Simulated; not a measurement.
## Single-point calculation, with input and output: NaCaHfNbO₆ (charge +1)

NaCaHfNbO₆ (F-43m, 10 atoms in the cell, total charge +1), computed with DFT PBE, scalar-relativistic, plane waves, PAW, no spin polarisation.

The structure derives from a Materials Project entry. Figures and captions count atoms from 1; the log counts them from 0 in places.

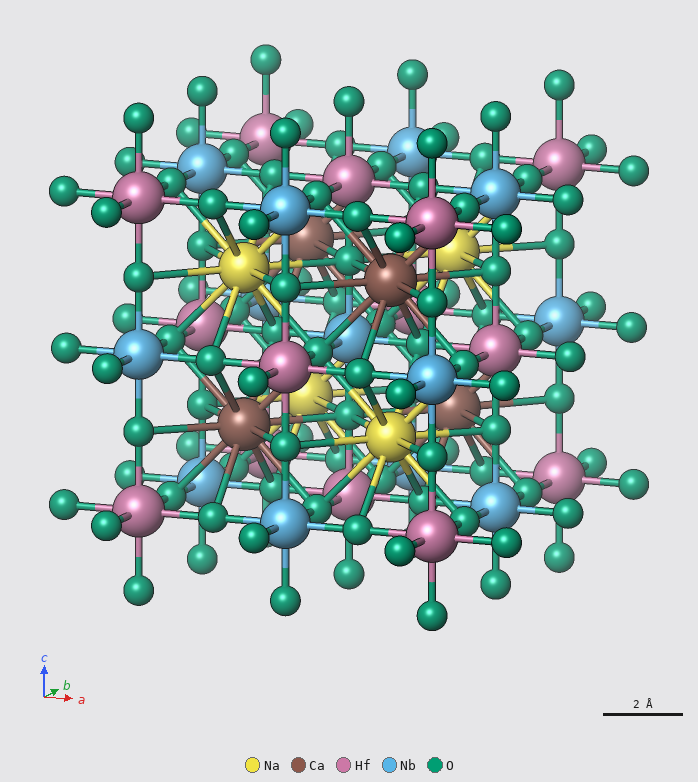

The structure (ball-and-stick view of the cell 4 times as large as that of the calculation, set on its symmetry axes, seen slightly off an axis; bonded neighbours outside the cell are drawn too). An atom can appear more than once, as a periodic image.

## The input
```yaml
crystal:
  lattice:
    - [0.0, 4.05722163, 4.05722163]
    - [4.05722163, 0.0, 4.05722163]
    - [4.05722163, 4.05722163, 0.0]
  atoms:
    - { symbol: Na, position: [0.25, 0.25, 0.25] }
    - { symbol: Ca, position: [0.75, 0.75, 0.75] }
    - { symbol: Hf, position: [0.0, 0.0, 0.0] }
    - { symbol: Nb, position: [0.5, 0.5, 0.5] }
    - { symbol: O, position: [0.74635164, 0.25364836, 0.25364836] }
    - { symbol: O, position: [0.25364836, 0.74635164, 0.74635164] }
    - { symbol: O, position: [0.74635164, 0.74635164, 0.25364836] }
    - { symbol: O, position: [0.25364836, 0.25364836, 0.74635164] }
    - { symbol: O, position: [0.25364836, 0.74635164, 0.25364836] }
    - { symbol: O, position: [0.74635164, 0.25364836, 0.74635164] }
total_charge: 1.0
basis:
  ecutwfc: 420
  fft_grid_basis: typed
kpoints:
  mp_grid: { grid: [6, 6, 6] }
hamiltonian:
  xc: pbe
  pseudopotentials: { kind: paw }
scf:
  occupations: { method: gaussian, width: 0.05 }
output:
  forces: true
  stress: true
  eigenvalues: true
  bader: true
  write_density: true
  volumetric_format: npy
```

Command:
```bash
dft run input.yaml --threads 2 --pin off --max-ram 4096MiB --backend cpu --events-out ev --progress --plain --runs-dir out
```

## What the program printed
```
Engine: dft, aarch64-unknown-linux-gnu
Pseudopotentials: kind: paw
Pseudopotential: Na, paw, valence charge 9, recommended cutoff 420 eV (normal), Na.paw
Pseudopotential: Ca, paw, valence charge 10, recommended cutoff 420 eV (normal), Ca.paw
Pseudopotential: Hf, paw, valence charge 26, recommended cutoff 420 eV (normal), Hf.paw
Pseudopotential: Nb, paw, valence charge 13, recommended cutoff 420 eV (normal), Nb.paw
Pseudopotential: O, paw, valence charge 6, recommended cutoff 420 eV (normal), O.paw
Functional definition: PBE
  parameter kappa = 0.804
  parameter beta = 0.06672455060314922
  exchange = pbe_x(kappa = kappa, mu = beta*pi^2/3)
  correlation = pbe_c(beta = beta)
Crystal: 10 atoms, lattice volume = 133.572 Å³
Basis set: ecut = 420 eV, 2637 PW (Γ), exchange–correlation on 80×80×80 points (8 copies of the dense FFT grid, shifted against one another)
Bands: 57, of which v1, the nominal top of the filled ones, is band 47 counted from 1 (46 counted from 0)
Symmetry: 24 space group operations
Space group: F-43m (ITA 216), of the structure as read, at distance tolerance 5.1e-5 Å
k-points: 16 of 216 (time reversal used)
Non-local potential: Na, projectors of the file, l = 0: 3, l = 1: 2, l = 2: 1
Non-local potential: Ca, projectors of the file, l = 0: 3, l = 1: 2, l = 2: 2
Non-local potential: Hf, projectors of the file, l = 0: 3, l = 1: 2, l = 2: 2, l = 3: 3
Non-local potential: Nb, projectors of the file, l = 0: 3, l = 1: 2, l = 2: 2, l = 3: 1
Non-local potential: O, projectors of the file, l = 0: 2, l = 1: 2, l = 2: 1
PAW form: soft (Blöchl's): semilocal exchange-correlation on the pseudo side does not see the compensation charge
PAW one-centre angular grid: Na, 110 points (default); XC on 64 Gauss nodes
PAW one-centre angular grid: Ca, 110 points (default); XC on 64 Gauss nodes
PAW one-centre angular grid: Hf, 590 points (default); XC on 64 Gauss nodes
PAW one-centre angular grid: Nb, 590 points (default); XC on 64 Gauss nodes
PAW one-centre angular grid: O, 110 points (default); XC on 64 Gauss nodes
Initial density: superposition of atomic densities (neutral atoms scaled as one to the charged cell's electrons: chi_scale 0, normalization atom), corrected by the library's trained network
Initial wavefunctions: pseudopotential atomic-orbital guess
Functional: x = pbe(κ = 0.804, μ = 0.2195149727645171), c = pbe(β = 0.06672455060314922)
SCF iter   1: F=—  HF=-27004.341926 eV  |F-HF|=—  |Δ(HF+E_count)|=         —  Δρ=3.54e-2  dr2=2.36e0  ethr=1.77e-3  ⟨swp⟩=8.1  Hψ=3696  notcnv=0  defer=8
preconditioner: auto → LDOS  [insulator: Δε(μ)=0.056 eV  Ē_g=14.781 eV  σ=0.050 eV  W_gap=0.57  n_scr=50 (ndim 8)  ℏωp=27.5 eV  f_vac=0.047  D(μ)=5.53/eV (n_scr^D=58)  ε∞_Penn≈4.4  β→1.0]
SCF iter   2: F=—  HF=-27004.797027 eV  |F-HF|=—  |Δ(HF+E_count)|=   4.55e-1  Δρ=4.09e-2  dr2=3.22e0  ethr=1.77e-3  ⟨swp⟩=3.1  Hψ=2096  notcnv=0  defer=24
SCF iter   3: F=—  HF=-27003.454962 eV  |F-HF|=—  |Δ(HF+E_count)|=    1.34e0  Δρ=7.21e-3  dr2=9.61e-2  ethr=1.77e-3  ⟨swp⟩=3.4  Hψ=2175  notcnv=0  defer=27
SCF iter   4: F=—  HF=-27003.430106 eV  |F-HF|=—  |Δ(HF+E_count)|=   2.49e-2  Δρ=1.49e-3  dr2=3.26e-3  ethr=1.03e-4  ⟨swp⟩=2.0  Hψ=1531  notcnv=0  defer=50
automatic band count: iteration 4 solves 56 bands in place of 57: the levels show a gap, and the empty bands left out lie too high to hold charge; the band table lists the bands solved (type scf.n_extra_bands for more)
SCF iter   5: F=—  HF=-27003.432352 eV  |F-HF|=—  |Δ(HF+E_count)|=   2.25e-3  Δρ=1.24e-3  dr2=3.46e-3  ethr=3.51e-6  ⟨swp⟩=2.0  Hψ=1798  notcnv=0  defer=34
automatic band count: iteration 5 solves 55 bands in place of 56: the levels show a gap, and the empty bands left out lie too high to hold charge; the band table lists the bands solved (type scf.n_extra_bands for more)
SCF iter   6: F=—  HF=-27003.431809 eV  |F-HF|=—  |Δ(HF+E_count)|=   5.43e-4  Δρ=4.17e-4  dr2=2.92e-4  ethr=3.51e-6  ⟨swp⟩=2.0  Hψ=1482  notcnv=0  defer=34
SCF iter   7: F=—  HF=-27003.431827 eV  |F-HF|=—  |Δ(HF+E_count)|=   1.79e-5  Δρ=1.02e-4  dr2=1.41e-5  ethr=3.14e-7  ⟨swp⟩=2.0  Hψ=1485  notcnv=0  defer=22
automatic band count: iteration 7 solves 54 bands in place of 55: the levels show a gap, and the empty bands left out lie too high to hold charge; the band table lists the bands solved (type scf.n_extra_bands for more)
SCF iter   8: F=—  HF=-27003.431863 eV  |F-HF|=—  |Δ(HF+E_count)|=   3.57e-5  Δρ=2.63e-5  dr2=5.27e-7  ethr=1.52e-8  ⟨swp⟩=2.1  Hψ=1573  notcnv=0  defer=22
SCF iter   9: F=-27003.431864 eV  HF=-27003.431864 eV  |F-HF|=1.01e-7  |Δ(HF+E_count)|=   5.96e-7  Δρ=9.68e-6  dr2=8.10e-8  ethr=1.08e-10  ⟨swp⟩=9.3  Hψ=3771  notcnv=0
SCF 1 converged in 9 iterations: F = -27003.431864 eV  dr2 = 8.10e-8
  greatest PAW one-centre occupation: 0.999 electrons in one spin orbital (limit 2), on the Na atom at site 0 (counted from 0), in its partial waves of l = 0
```

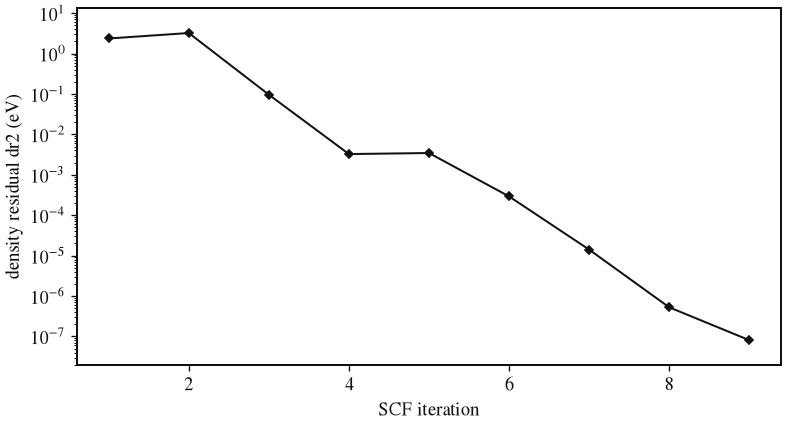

Convergence of the self-consistent field: density residual dr2 against the SCF iteration. The residual falls almost steadily, with no more than small rises.

```
SCF converged after 9 iterations
Free energy (F): -27003.431864 eV
Harris-Foulkes:  -27003.431864 eV  (|F-HF|=1.01e-7)
Internal energy: -27003.424857 eV  (E = F + TS)
E sigma→0 (E₀):  -27003.428360 eV
Entropy (-TS):   -0.007007 eV (-0.701 meV/atom)
Fermi energy:    8.035345 eV
--- Per-component energies (eV) ---
  E_band       = -652.623771
  E_kinetic    = 2243.829094
  E_local      = -11737.849954  (includes V_loc(G=0)·N_el)
  E_nonlocal   = -665.459308
  E_hartree    = 4878.589070
  E_xc         = -1085.725737
  E_vxc        = -1253.409291  (∫ρ·V_xc dr)
  E_paw        = -12066.160665  (= ΣΔE_a)
  E_vpaw       = 1003.096199  (= ΣTr[D̂ρ^β])
  E_aug_tail   = 0.014473  (compensation charges beyond the density's cutoff)
  E_ewald      = -8570.661830
  E_smearing   = -0.007007  (= −TS)
  E_closure    = -0.000000  (closes the sum)
  E_deformation_potential = 17.507239  (in the stress; not in F)
  Σ components = -27003.431864   (vs F -27003.431864, Δ=0.00e0)
--- Forces (eV/Å), atoms counted from 1 ---
  atom   1  Na     0.00000000    -0.00000000    -0.00000000
  atom   2  Ca    -0.00000000     0.00000000    -0.00000000
  atom   3  Hf     0.00000000    -0.00000000    -0.00000000
  atom   4  Nb    -0.00000000     0.00000000     0.00000000
  atom   5  O      0.67715421     0.00000000    -0.00000000
  atom   6  O     -0.67715421    -0.00000000    -0.00000000
  atom   7  O      0.00000000    -0.00000000    -0.67715421
  atom   8  O     -0.00000000     0.00000000     0.67715421
  atom   9  O     -0.00000000     0.67715421     0.00000000
  atom  10  O      0.00000000    -0.67715421    -0.00000000
  max |Σ_I F_I| component: 1.14e-16 eV/Å
--- Stress (GPa, compression-positive) ---
        4.435537       0.000000      -0.000000
        0.000000       4.435537       0.000000
       -0.000000       0.000000       4.435537
  P = ⅓ Tr σ = 4.4355 GPa (44.355 kbar)
--- Band table (eV; the first three rows and the last of 16) ---
  k-point 0: bands = ["-51.3880", "-46.3726", "-41.0750", "-31.1425", "-22.5216", "-22.5216", "-22.5216", "-20.3028", "-20.3028", "-20.3028", "-12.9975", "-12.9975", "-12.9975", "-12.1275", "-12.1275", "-12.1275", "-8.8733", "-8.3019", "-8.3019", "-7.4053", "-7.4053", "-7.4053", "-1.2297", "-1.2264", "-1.2264", "-1.2264", "-1.2145", "-1.2145", "-1.2145", "3.6363", "3.6363", "3.8752", "4.2257", "4.2257", "4.2257", "6.0016", "6.0016", "6.0016", "7.2435", "7.2435", "7.2435", "7.7141", "7.7141", "7.7141", "8.2197", "8.2197", "8.2197", "10.9927", "10.9927", "10.9927", "13.0050", "13.9847", "13.9847", "14.2234"]
  k-point 1: bands = ["-51.3880", "-46.3726", "-41.0750", "-31.1425", "-22.5215", "-22.5213", "-22.5213", "-20.3039", "-20.3037", "-20.3037", "-12.9983", "-12.9976", "-12.9976", "-12.1339", "-12.1285", "-12.1285", "-8.7754", "-8.2457", "-8.2457", "-7.5097", "-7.4686", "-7.4686", "-1.2297", "-1.2267", "-1.2267", "-1.2264", "-1.2202", "-1.2193", "-1.2193", "3.8184", "3.8184", "4.0680", "4.2930", "4.3462", "4.3462", "5.8059", "5.9390", "5.9390", "6.9586", "6.9586", "7.2988", "7.3443", "7.4897", "7.4897", "8.0914", "8.0914", "8.1519", "11.2492", "11.3059", "11.3059", "13.3807", "14.0654", "14.0654", "14.2177"]
  k-point 2: bands = ["-51.3880", "-46.3726", "-41.0750", "-31.1425", "-22.5211", "-22.5207", "-22.5207", "-20.3062", "-20.3054", "-20.3054", "-12.9999", "-12.9978", "-12.9978", "-12.1461", "-12.1305", "-12.1305", "-8.5118", "-8.0918", "-8.0918", "-7.7863", "-7.6366", "-7.6366", "-1.2309", "-1.2295", "-1.2288", "-1.2288", "-1.2270", "-1.2270", "-1.2262", "4.3009", "4.3009", "4.3752", "4.7051", "4.7051", "4.7210", "5.3684", "5.6369", "5.6369", "6.2669", "6.2669", "6.5293", "7.2603", "7.2603", "7.4482", "7.7905", "7.7905", "7.9784", "11.7639", "11.8981", "11.8981", "13.9646", "14.0738", "14.0738", "14.4917"]
  k-point 15: bands = ["-51.3880", "-46.3726", "-41.0751", "-31.1425", "-22.5225", "-22.5222", "-22.5211", "-20.3059", "-20.3031", "-20.3026", "-13.0012", "-12.9993", "-12.9983", "-12.1518", "-12.1396", "-12.1339", "-8.5145", "-8.4535", "-8.1379", "-7.6655", "-7.4338", "-7.4033", "-1.2297", "-1.2295", "-1.2272", "-1.2272", "-1.2267", "-1.2198", "-1.2176", "3.4441", "3.8355", "4.2225", "4.4783", "4.9316", "5.4797", "5.8306", "5.8678", "6.1696", "6.2992", "6.4470", "6.5637", "6.7151", "7.0656", "7.1237", "7.3470", "7.3835", "8.0025", "11.6461", "12.3830", "12.6270", "14.3130", "14.3646", "14.6120", "14.6475"]
--- Bader charges: 10 sites ---
  site symbol  charge [e]  shift [e]
     0     Na      0.9078     0.0000
     1     Ca      1.6813     0.0000
     2     Hf      2.6719     0.0068
     3     Nb      2.8377     0.0029
     4      O     -1.1831     0.0016
     5      O     -1.1831     0.0016
     6      O     -1.1831     0.0016
     7      O     -1.1831     0.0016
     8      O     -1.1831     0.0016
     9      O     -1.1831     0.0016
  estimated error of the sums over rays = 7.3e-4 e
```

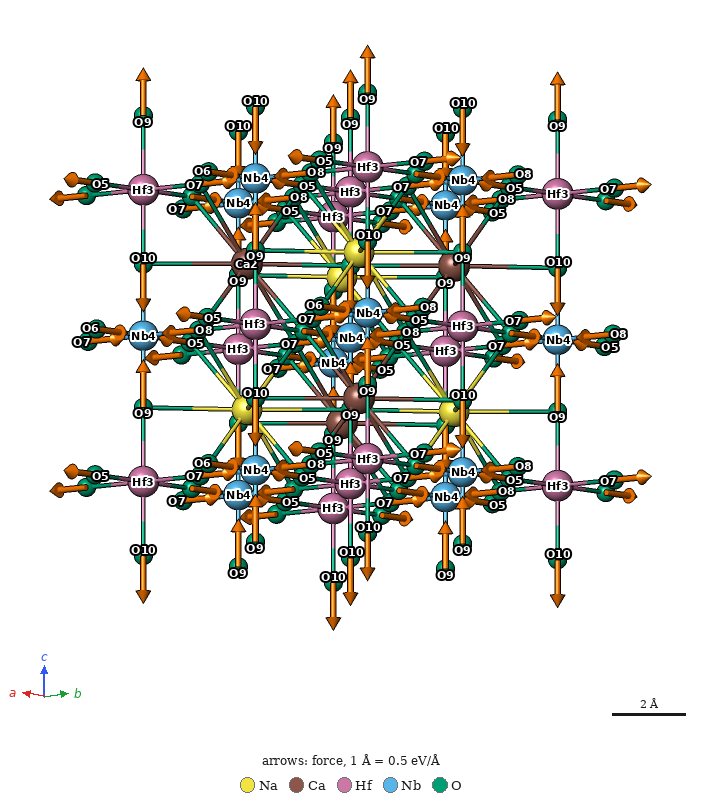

Forces on the atoms as orange arrows (ball-and-stick view of the cell 4 times as large as that of the calculation, set on its symmetry axes, seen at an oblique angle; bonded neighbours outside the cell are drawn too; atoms are numbered from 1 in the order of the input). The largest act on all 6 O atoms (0.68 eV/Å). The geometry is not a stationary point of this energy.

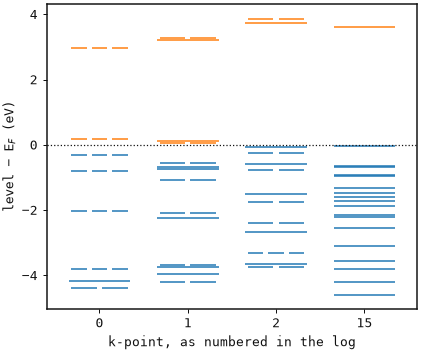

Kohn–Sham levels near the Fermi level (dotted) at the few k-points that the log prints; levels within 0.02 eV of each other stand side by side. The system is metallic on the full mesh.

## Key numbers

| quantity | value |
| --- | --- |
| outcome | converged |
| space group (tolerance 0.01 Å) | F-43m (216) |
| electrons treated | 93 |
| free energy | −27003.4319 eV |
| Fermi energy | 8.035 eV |
| gap on the k-point mesh | none (metallic) |
| pressure | 4.44 GPa |
| largest force (length of the vector) | 0.677 eV/Å |
| hardware | 2 threads of Arm Neoverse N1, 98 GiB of memory available, shared host |
| wall time | 67 s (CPU time 2.2 min) |
| peak memory | 0.45 GiB |

## Notes

The cell is charged and computed with a neutralising background, so its energy and pressure depend on the cell and aren't those of a real crystal. Spin–orbit coupling is left out, which matters for Hf. The cell holds an odd number of electrons but the run has no spin polarisation, so a band is left half filled.
